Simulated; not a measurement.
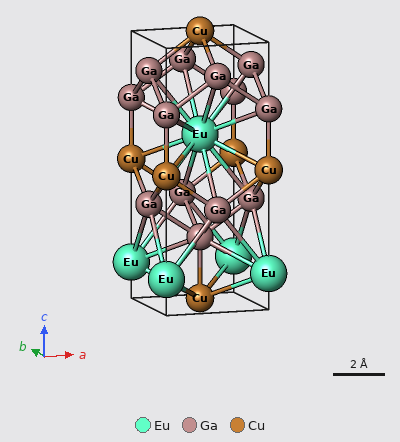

**Figure 1.** The structure as given in the input (ball-and-stick view of the cell 2 times as large as that of the calculation, set on its symmetry axes, seen slightly off an axis).

# Single-point calculation, with input and output: EuGa₃Cu

System: EuGa₃Cu (I4mm, 5 atoms in the cell).
Method: DFT PBE, scalar-relativistic, plane waves, PAW; levels and slopes on a dense k mesh at the converged density, spin-polarised.

The structure derives from an entry of the Crystallography Open Database. Figures and captions count atoms from 1; the log counts them from 0 in places.

## The program's output
```
basis.fft_grid_basis auto: the FFT boxes are laid along the combinations [[1, 0, 1], [0, 1, 1], [0, 0, 1]] of the cell's own vectors, 4.259, 4.259 and 6.135 Å long. The dense box has 30×30×45 points. Along the cell's own vectors, as sized, it would have 45×45×45, 2.25 times as many. Of the 8 symmetry operations that the crystal satisfies within crystal.symmetry.tolerance (time reversal apart; of a slab, those that keep its plane) the dense box along the cell's own vectors carries 8, and the one as laid loses 6 of those. basis.fft_grid_basis: typed keeps the cell's own vectors: state it where this run's energies or levels are differenced outside the engine with another run's, or held beside a run that keeps those vectors.
Eu: projections on atomic orbitals take those of the free atom [Kr 4d10] 4f7 5s2 5p6 5d0 6s2, of charge +0.00 (hamiltonian.pseudopotentials.projection_atoms); the dataset's partial waves leave at most 1.0e-3 of an orbital's norm unspanned inside its sphere
Engine: dft, aarch64-unknown-linux-gnu
Pseudopotentials: kind: paw
Pseudopotential: Eu, paw, valence charge 17, recommended cutoff 420 eV (normal), Eu.paw
Pseudopotential: Ga, paw, valence charge 13, recommended cutoff 420 eV (normal), Ga.paw
Pseudopotential: Cu, paw, valence charge 19, recommended cutoff 420 eV (normal), Cu.paw
Functional definition: PBE
  parameter kappa = 0.804
  parameter beta = 0.06672455060314922
  exchange = pbe_x(kappa = kappa, mu = beta*pi^2/3)
  correlation = pbe_c(beta = beta)
Crystal: 5 atoms, lattice volume = 96.947 Å³
Basis set: ecut = 420 eV, 1913 PW (Γ), FFT grids on a1+a3, a2+a3, a3, exchange–correlation on 60×60×90 points (8 copies of the dense FFT grid, shifted against one another)
Bands: 50, of which v1, the nominal top of the filled ones, is band 38 counted from 1 (37 counted from 0)
Symmetry: 8 space group operations
Space group: I4mm (ITA 107), of the structure as read, at distance tolerance 4.6e-5 Å
Magnetic group: BNS 107.227 (UNI 887), of the structure as read, at distance tolerance 4.6e-5 Å
k-points: 244 of 2744 (time reversal used)
Non-local potential: Eu, projectors of the file, l = 0: 3, l = 1: 2, l = 2: 2, l = 3: 3
Non-local potential: Ga, projectors of the file, l = 0: 2, l = 1: 2, l = 2: 3, l = 3: 1
Non-local potential: Cu, projectors of the file, l = 0: 3, l = 1: 2, l = 2: 3, l = 3: 1
PAW form: soft (Blöchl's): semilocal exchange-correlation on the pseudo side does not see the compensation charge
PAW one-centre angular grid: Eu, 590 points (default); XC on 64 Gauss nodes
PAW one-centre angular grid: Ga, 590 points (default); XC on 64 Gauss nodes
PAW one-centre angular grid: Cu, 590 points (default); XC on 64 Gauss nodes
Initial density: superposition of atomic densities (chi_scale 0.1, normalization cell)
Starting moments: Σ|m| = 7 μB on 1 of 5 sites
Initial wavefunctions: pseudopotential atomic-orbital guess
Functional: x = pbe(κ = 0.804, μ = 0.2195149727645171), c = pbe(β = 0.06672455060314922)
SCF iter   1: F=—  HF=-26744.230139 eV  |F-HF|=—  |Δ(HF+E_count)|=         —  Δρ=1.04e-1 (↑1.04e-1 ↓9.61e-2)  dr2=2.97e1  dr2_m=3.23e-1  M=6.779 μB ∫|m|=6.971 μB  β_m=0.30  ethr=3.10e-3  ⟨swp⟩=5.9  Hψ=81337  notcnv=0  defer=36
Mixer restart at iter 1: flushing history
preconditioner: auto → Kerker (q_TF=auto, 2.614 Å⁻¹)  [metal: Δε(μ)=0.001 eV  Ē_g=13.151 eV  σ=0.050 eV  W_gap=0.01  n_scr=32 (ndim 8)  ℏωp=30.4 eV  f_vac=0.000  D(μ)=6.85/eV (n_scr^D=78)]
spin=Collinear: Kerker preconditioning applied to the charge; magnetization (m = ρ↑ − ρ↓) channel mixes plain (no charge-response kernel on spin).
SCF iter   2: F=—  HF=-26743.839382 eV  |F-HF|=—  |Δ(HF+E_count)|=   3.91e-1  Δρ=4.54e-2 (↑4.54e-2 ↓4.26e-2)  dr2=3.66e0  dr2_m=1.13e-1  M=6.736 μB ∫|m|=6.823 μB  β_m=0.26  ethr=3.10e-3  ⟨swp⟩=3.0  Hψ=61163  notcnv=0  defer=1770
SCF iter   3: F=—  HF=-26742.587731 eV  |F-HF|=—  |Δ(HF+E_count)|=    1.25e0  Δρ=1.69e-2 (↑1.69e-2 ↓1.26e-2)  dr2=2.85e-1  dr2_m=9.25e-2  M=6.757 μB ∫|m|=6.846 μB  β_m=0.43  ethr=3.10e-3  ⟨swp⟩=2.1  Hψ=51001  notcnv=0  defer=1763
SCF iter   4: F=—  HF=-26742.705506 eV  |F-HF|=—  |Δ(HF+E_count)|=   1.18e-1  Δρ=1.46e-2 (↑1.46e-2 ↓1.23e-2)  dr2=4.94e-1  dr2_m=2.75e-2  M=6.793 μB ∫|m|=6.884 μB  β_m=0.70  ethr=3.79e-4  ⟨swp⟩=3.0  Hψ=54505  notcnv=0  defer=1726
SCF iter   5: F=—  HF=-26742.842346 eV  |F-HF|=—  |Δ(HF+E_count)|=   1.37e-1  Δρ=7.28e-3 (↑7.28e-3 ↓6.44e-3)  dr2=1.31e-1  dr2_m=1.93e-3  M=6.863 μB ∫|m|=6.949 μB  β_m=0.85  ethr=3.79e-4  ⟨swp⟩=3.1  Hψ=48060  notcnv=0  defer=1726
SCF iter   6: F=—  HF=-26742.870393 eV  |F-HF|=—  |Δ(HF+E_count)|=         —  Δρ=3.88e-3 (↑3.88e-3 ↓3.16e-3)  dr2=2.92e-2  dr2_m=1.11e-3  M=6.881 μB ∫|m|=6.968 μB  β_m=0.85  ethr=1.74e-4  ⟨swp⟩=3.1  Hψ=52350  notcnv=0  defer=1818
Mixer restart at iter 6: flushing history
SCF iter   7: F=—  HF=-26742.883759 eV  |F-HF|=—  |Δ(HF+E_count)|=   1.34e-2  Δρ=6.00e-3 (↑6.00e-3 ↓4.76e-3)  dr2=6.51e-2  dr2_m=2.65e-3  M=6.902 μB ∫|m|=6.991 μB  β_m=0.62  ethr=3.89e-5  ⟨swp⟩=2.7  Hψ=48906  notcnv=0  defer=1818
SCF iter   8: F=—  HF=-26742.852576 eV  |F-HF|=—  |Δ(HF+E_count)|=   3.12e-2  Δρ=1.40e-3 (↑1.40e-3 ↓8.55e-4)  dr2=5.82e-3  dr2_m=2.03e-4  M=6.895 μB ∫|m|=6.983 μB  β_m=0.59  ethr=3.89e-5  ⟨swp⟩=2.3  Hψ=51391  notcnv=0  defer=1805
SCF iter   9: F=—  HF=-26742.851137 eV  |F-HF|=—  |Δ(HF+E_count)|=   1.44e-3  Δρ=5.65e-4 (↑5.65e-4 ↓5.37e-4)  dr2=1.47e-3  dr2_m=2.08e-6  M=6.892 μB ∫|m|=6.980 μB  β_m=0.67  ethr=7.76e-6  ⟨swp⟩=2.0  Hψ=41875  notcnv=0  defer=1805
SCF iter  10: F=—  HF=-26742.850786 eV  |F-HF|=—  |Δ(HF+E_count)|=   3.51e-4  Δρ=3.31e-4 (↑3.31e-4 ↓3.21e-4)  dr2=3.11e-4  dr2_m=2.20e-7  M=6.891 μB ∫|m|=6.980 μB  β_m=0.84  ethr=1.96e-6  ⟨swp⟩=2.0  Hψ=43441  notcnv=0  defer=1805
SCF iter  11: F=—  HF=-26742.850817 eV  |F-HF|=—  |Δ(HF+E_count)|=   3.11e-5  Δρ=3.14e-4 (↑3.14e-4 ↓1.56e-4)  dr2=1.06e-4  dr2_m=1.59e-5  M=6.889 μB ∫|m|=6.978 μB  β_m=0.67  ethr=4.15e-7  ⟨swp⟩=2.0  Hψ=40668  notcnv=0  defer=1805
SCF iter  12: F=—  HF=-26742.850797 eV  |F-HF|=—  |Δ(HF+E_count)|=   1.96e-5  Δρ=1.08e-4 (↑1.08e-4 ↓8.64e-5)  dr2=2.19e-5  dr2_m=5.24e-7  M=6.888 μB ∫|m|=6.977 μB  β_m=0.84  ethr=1.42e-7  ⟨swp⟩=2.0  Hψ=43242  notcnv=0  defer=1805
SCF iter  13: F=—  HF=-26742.847071 eV  |F-HF|=—  |Δ(HF+E_count)|=   3.73e-3  Δρ=8.70e-5 (↑8.70e-5 ↓3.51e-5)  dr2=1.13e-5  dr2_m=1.17e-6  M=6.888 μB ∫|m|=6.977 μB  β_m=0.92  ethr=2.92e-8  ⟨swp⟩=2.0  Hψ=33719  notcnv=0  defer=1805
SCF iter  14: F=—  HF=-26742.847075 eV  |F-HF|=—  |Δ(HF+E_count)|=   3.58e-6  Δρ=1.11e-5 (↑1.11e-5 ↓9.25e-6)  dr2=3.60e-7  dr2_m=1.16e-8  M=6.888 μB ∫|m|=6.977 μB  β_m=0.92  ethr=1.51e-8  ⟨swp⟩=2.0  Hψ=40777  notcnv=0  defer=1805
SCF iter  15: F=—  HF=-26742.847075 eV  |F-HF|=—  |Δ(HF+E_count)|=   2.91e-7  Δρ=7.06e-6 (↑7.06e-6 ↓5.83e-6)  dr2=1.80e-7  dr2_m=3.04e-9  M=6.888 μB ∫|m|=6.977 μB  β_m=0.77  ethr=4.80e-10  ⟨swp⟩=2.0  Hψ=38954  notcnv=0  defer=1805
SCF iter  16: F=—  HF=-26742.847075 eV  |F-HF|=—  |Δ(HF+E_count)|=   7.53e-8  Δρ=3.13e-6 (↑3.13e-6 ↓2.77e-6)  dr2=4.41e-8  dr2_m=2.16e-10  M=6.888 μB ∫|m|=6.977 μB  β_m=0.73  ethr=2.41e-10  ⟨swp⟩=2.0  Hψ=37799  notcnv=0  defer=1805
SCF iter  17: F=—  HF=-26742.847075 eV  |F-HF|=—  |Δ(HF+E_count)|=  3.64e-11  Δρ=1.87e-6 (↑1.87e-6 ↓1.64e-6)  dr2=1.08e-8  dr2_m=2.53e-10  M=6.888 μB ∫|m|=6.977 μB  β_m=0.75  ethr=5.87e-11  ⟨swp⟩=2.0  Hψ=38774  notcnv=0  defer=1805
SCF iter  18: F=—  HF=-26742.847075 eV  |F-HF|=—  |Δ(HF+E_count)|=  7.35e-10  Δρ=1.54e-6 (↑1.54e-6 ↓1.28e-6)  dr2=5.87e-9  dr2_m=6.34e-11  M=6.888 μB ∫|m|=6.977 μB  β_m=0.63  ethr=1.44e-11  ⟨swp⟩=2.0  Hψ=42240  notcnv=0  defer=1805
SCF iter  19: F=—  HF=-26742.847075 eV  |F-HF|=—  |Δ(HF+E_count)|=  5.93e-10  Δρ=6.17e-7 (↑6.17e-7 ↓5.17e-7)  dr2=1.10e-9  dr2_m=9.65e-12  M=6.888 μB ∫|m|=6.977 μB  β_m=0.75  ethr=7.83e-12  ⟨swp⟩=2.3  Hψ=33263  notcnv=0  defer=1805
SCF iter  20: F=—  HF=-26742.847075 eV  |F-HF|=—  |Δ(HF+E_count)|=  1.64e-10  Δρ=1.97e-7 (↑1.97e-7 ↓1.34e-7)  dr2=9.63e-11  dr2_m=4.11e-12  M=6.888 μB ∫|m|=6.977 μB  β_m=0.65  ethr=1.46e-12  ⟨swp⟩=2.0  Hψ=40259  notcnv=0  defer=1805
SCF iter  21: F=—  HF=-26742.847075 eV  |F-HF|=—  |Δ(HF+E_count)|=  1.46e-11  Δρ=3.69e-8 (↑3.69e-8 ↓3.14e-8)  dr2=4.70e-12  dr2_m=1.02e-13  M=6.888 μB ∫|m|=6.977 μB  β_m=0.83  ethr=1.00e-12  ⟨swp⟩=1.4  Hψ=30387  notcnv=0  defer=1805
SCF iter  22: F=—  HF=-26742.847075 eV  |F-HF|=—  |Δ(HF+E_count)|=  2.18e-11  Δρ=6.66e-8 (↑6.66e-8 ↓6.36e-8)  dr2=1.04e-11  dr2_m=1.16e-13  M=6.888 μB ∫|m|=6.977 μB  β_m=0.87  ethr=1.00e-12  ⟨swp⟩=11.8  Hψ=132643  notcnv=0
SCF iter  23: F=-26742.847075 eV  HF=-26742.847075 eV  |F-HF|=1.46e-11  |Δ(HF+E_count)|=    0.00e0  Δρ=7.30e-8 (↑7.30e-8 ↓7.51e-9)  dr2=5.29e-12  dr2_m=1.16e-12  M=6.888 μB ∫|m|=6.977 μB  ethr=1.00e-12  ⟨swp⟩=4.5  Hψ=100151  notcnv=0
SCF 1 converged in 23 iterations: F = -26742.847075 eV  dr2 = 5.29e-12
  greatest PAW one-centre occupation: 1.000 electrons in one spin orbital (limit 2), on the Cu atom at site 4 (counted from 0), in its partial waves of l = 0
```

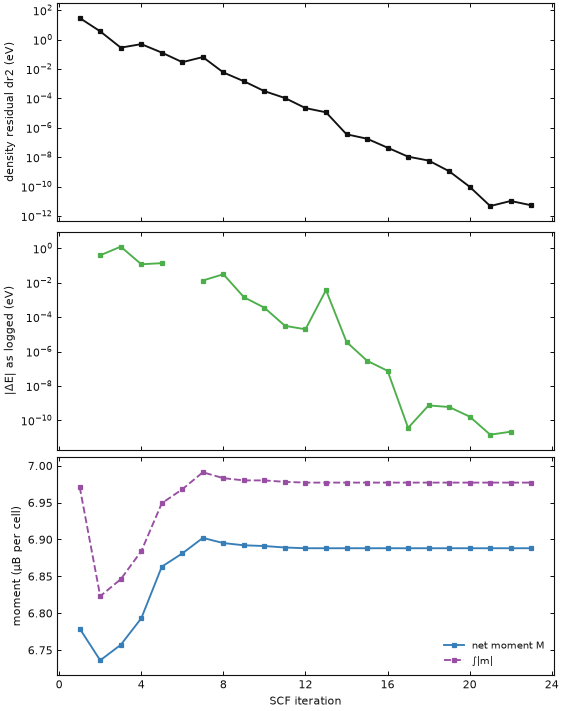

**Figure 2.** Convergence of the self-consistent field: density residual dr2, size of the energy change and magnetic moment against the SCF iteration. The residual falls unevenly and jumps up by a factor of two or more 2 times on the way down. The net moment goes from 6.8 to 6.9 μB per cell.

```
NSCF: frozen V_eff on 1063 k-points
SCF converged after 23 iterations
Magnetization: 6.8880 μB (40.9440 up, 34.0560 down)
Absolute magnetization: 6.9770 μB (∫|ρ↑−ρ↓|, with the PAW one-centre terms)
Spin contamination: 0.0695 ħ² per cell (⟨S²⟩ above its minimum at these occupations)
Per-site moments (μB) at R_I (Å): [(6.716270842357225, 1.3390909439190213), (-0.004633378339615571, 1.0562107062490176), (-0.004633378339615923, 1.0562107062490176), (-0.010714450729180652, 1.0105789501499998), (0.000787571905973121, 1.0105789501499998)]
Free energy (F): -26742.847075 eV
Harris-Foulkes:  -26742.847075 eV  (|F-HF|=1.46e-11)
Internal energy: -26742.843927 eV  (E = F + TS)
E sigma→0 (E₀):  -26742.845501 eV
Entropy (-TS):   -0.003148 eV (-0.630 meV/atom)
Fermi energy:    11.684583 eV
--- Per-component energies (eV) ---
  E_band       = -483.656078
  E_kinetic    = 1002.211689
  E_local      = -12248.869927  (includes V_loc(G=0)·N_el)
  E_nonlocal   = 2122.534288
  E_hartree    = 5513.662803
  E_xc         = -477.868247
  E_vxc        = -497.179699  (∫ρ·V_xc dr)
  E_paw        = -14006.073476  (= ΣΔE_a)
  E_vpaw       = -1889.678055  (= ΣTr[D̂ρ^β])
  E_aug_tail   = -0.000092  (compensation charges beyond the density's cutoff)
  E_ewald      = -8648.440965
  E_smearing   = -0.003148  (= −TS)
  E_closure    = -0.000000  (closes the sum)
  Σ components = -26742.847075   (vs F -26742.847075, Δ=0.00e0)
--- Forces (eV/Å), atoms counted from 1 ---
  atom   1  Eu    -0.00000000     0.00000000    -0.11933903
  atom   2  Ga     0.00000000    -0.00000000     0.79217393
  atom   3  Ga    -0.00000000    -0.00000000     0.79217393
  atom   4  Ga     0.00000000     0.00000000    -1.03816473
  atom   5  Cu    -0.00000000    -0.00000000    -0.42684404
  max |Σ_I F_I| component: 5.76e-8 eV/Å
--- Stress (GPa, compression-positive) ---
       -0.059919       0.000000      -0.000000
        0.000000      -0.059919       0.000000
        0.000000      -0.000000       0.173302
  P = ⅓ Tr σ = 0.0178 GPa (0.178 kbar)
--- Band table (eV; the first three rows and the last of 488) ---
  k-point 0 ↑: bands = ["-101.0904", "-58.4801", "-58.4453", "-58.4453", "-29.4774", "-8.2856", "-8.1577", "-8.1577", "-3.2387", "-3.2125", "-3.1911", "-3.1911", "-3.1159", "-3.0858", "-2.9649", "-2.9649", "-2.9279", "-2.8809", "-2.8650", "-2.8451", "-2.7954", "-2.7954", "-2.7938", "1.4523", "6.9379", "7.9424", "8.3020", "8.3020", "8.3059", "8.7812", "9.0192", "10.0397", "10.2480", "10.2480", "11.3716", "11.3716", "11.4258", "11.4258", "11.4352", "11.4496", "11.5701", "12.2351", "13.8866", "14.0783", "14.0783", "15.4079", "16.0813", "16.5565", "16.5565", "17.2355"]
  k-point 1 ↑: bands = ["-101.0904", "-58.4801", "-58.4453", "-58.4453", "-29.4770", "-8.2842", "-8.1642", "-8.1627", "-3.2363", "-3.2191", "-3.1935", "-3.1711", "-3.1154", "-3.0813", "-2.9720", "-2.9650", "-2.9287", "-2.8797", "-2.8722", "-2.8572", "-2.8034", "-2.7921", "-2.7799", "1.5405", "6.9446", "7.6942", "8.1388", "8.3429", "8.4888", "8.7817", "8.9737", "9.5218", "10.2705", "11.0224", "11.3554", "11.3702", "11.4241", "11.4244", "11.4405", "11.4502", "11.6418", "12.0771", "13.2772", "14.0663", "14.3657", "15.7289", "15.9884", "16.5286", "16.6810", "17.7521"]
  k-point 2 ↑: bands = ["-101.0904", "-58.4801", "-58.4453", "-58.4453", "-29.4761", "-8.2803", "-8.1814", "-8.1767", "-3.2449", "-3.2000", "-3.1989", "-3.1384", "-3.1183", "-3.0686", "-2.9900", "-2.9650", "-2.9311", "-2.8971", "-2.8848", "-2.8680", "-2.8072", "-2.7874", "-2.7631", "1.8021", "6.9341", "7.1456", "8.0020", "8.4115", "8.6770", "8.7909", "8.8878", "9.2434", "10.2869", "11.2847", "11.3361", "11.3908", "11.4211", "11.4244", "11.4421", "11.4539", "11.5597", "12.2448", "12.6650", "14.3917", "14.9795", "15.2911", "16.0784", "16.4650", "16.6774", "17.2309"]
  k-point 243 ↓: bands = ["-101.0863", "-58.4818", "-58.4388", "-58.4388", "-26.4510", "-6.0870", "-5.9006", "-5.9006", "-3.2399", "-3.2254", "-3.1946", "-3.1946", "-3.1192", "-3.0804", "-2.9657", "-2.9657", "-2.9317", "-2.8836", "-2.8661", "-2.8469", "-2.8003", "-2.8003", "-2.7928", "2.0803", "5.0679", "7.8193", "8.4392", "8.5071", "8.5071", "8.7937", "10.1454", "10.1454", "10.2140", "12.4710", "13.0212", "14.2038", "14.2038", "14.5251", "14.9049", "14.9959", "15.7653", "15.7653", "15.9957", "16.2144", "16.2144", "16.4297", "16.5523", "16.8611", "17.0582", "17.0582"]
--- Löwdin populations: 5 sites ---
  site symbol       q [e]    m [muB]
     0     Eu     16.8434     6.9179
     1     Ga     13.2252    -0.0022
     2     Ga     13.2252    -0.0022
     3     Ga     13.2785    -0.0242
     4     Cu     18.2943    -0.0061
  spilling = 0.001777 (of n_electrons = 75.000000)
--- Fermi surface from the table of eigenstates, both spin states counted (twice the sheets' area in a run without spin) ---
  How far the three rows differ hints at the mesh's error and does not bound it.
  reading                E - E_F (eV)   area (Å⁻²)  resistivity times mean free path along x, y, z (Ω·m²), under one mean free path over the surface
  by tetrahedra                0.0029       25.423  1.1278e-15  1.1278e-15  1.3862e-15
  by the states' slopes       -0.0030       25.250  1.1193e-15  1.1193e-15  1.4470e-15
  on every second point        0.0104       24.893  1.1804e-15  1.1804e-15  1.3360e-15
```

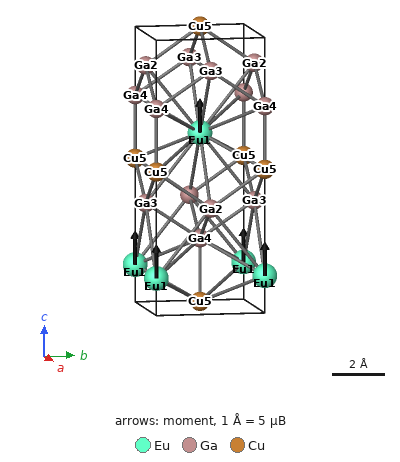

**Figure 3.** Magnetic moments of the sites as black arrows (ball-and-stick view of the cell 2 times as large as that of the calculation, set on its symmetry axes, seen slightly off an axis; atoms are numbered from 1 in the order of the input); small moments hardly show. The run is collinear, so the axis drawn is arbitrary. Site moments: Eu1 (6.72 μB). They are counted near the atoms and needn't add up to the moment of the cell.

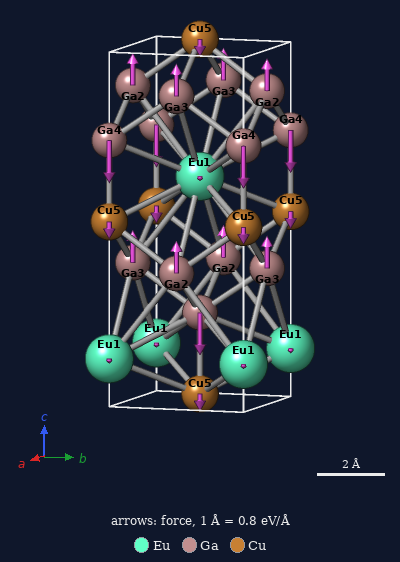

**Figure 4.** Forces on the atoms as pink arrows (ball-and-stick view of the cell 2 times as large as that of the calculation, set on its symmetry axes, seen slightly off an axis; atoms are numbered from 1 in the order of the input). The largest act on Ga4 (1.04 eV/Å); Ga2, Ga3 (0.79 eV/Å); Cu5 (0.43 eV/Å). The geometry is not a stationary point of this energy.

This output came from the following input.

## Input file
```yaml
crystal:
  lattice:
    - [-2.12945, 2.12945, 5.3449]
    - [2.12945, -2.12945, 5.3449]
    - [2.12945, 2.12945, -5.3449]
  atoms:
    - { symbol: Eu, position: [0.1352, 0.1352, 0.0], spin: 7.0 }
    - { symbol: Ga, position: [0.884, 0.384, 0.5] }
    - { symbol: Ga, position: [0.384, 0.884, 0.5] }
    - { symbol: Ga, position: [0.75099, 0.75099, 0.0] }
    - { symbol: Cu, position: [0.52181, 0.52181, 0.0] }
basis:
  ecutwfc: 420
kpoints:
  mp_grid: { grid: [14, 14, 14] }
hamiltonian:
  xc: pbe
  pseudopotentials: { kind: paw }
scf:
  occupations: { method: gaussian, width: 0.05 }
output:
  forces: true
  eigenvalues: true
  eigenstates:
    nscf_kmesh: { grid: [24, 24, 24] }
    top_band: c6
    de_dk: true
    localisation: true
  stress: true
  populations: true
checkpoint:
  write: ck
  compress: false
  write_wavefunctions: false
  write_every: 100000
magnetization:
  spin_polarized: true
```

Launch command:
```bash
dft run input.yaml --threads 2 --pin off --max-ram 5120MiB --backend cpu --events-out ev --progress --plain --runs-dir out
```

## Results in brief

```json
{"quantity": "outcome", "value": "converged"}
{"quantity": "space group (tolerance 0.01 Å)", "value": "I4mm (107)"}
{"quantity": "electrons treated", "value": "75"}
{"quantity": "free energy", "value": "−26742.8471 eV"}
{"quantity": "Fermi energy", "value": "11.685 eV"}
{"quantity": "net moment of the cell", "value": "6.89 μB"}
{"quantity": "integrated absolute moment", "value": "6.98 μB"}
{"quantity": "pressure", "value": "0.02 GPa"}
{"quantity": "largest force (length of the vector)", "value": "1.038 eV/Å"}
{"quantity": "hardware", "value": "2 threads of Arm Neoverse N1, 98 GiB of memory available, shared host"}
{"quantity": "wall time", "value": "24 min (CPU time 47 min)"}
{"quantity": "peak memory", "value": "3.5 GiB"}
```
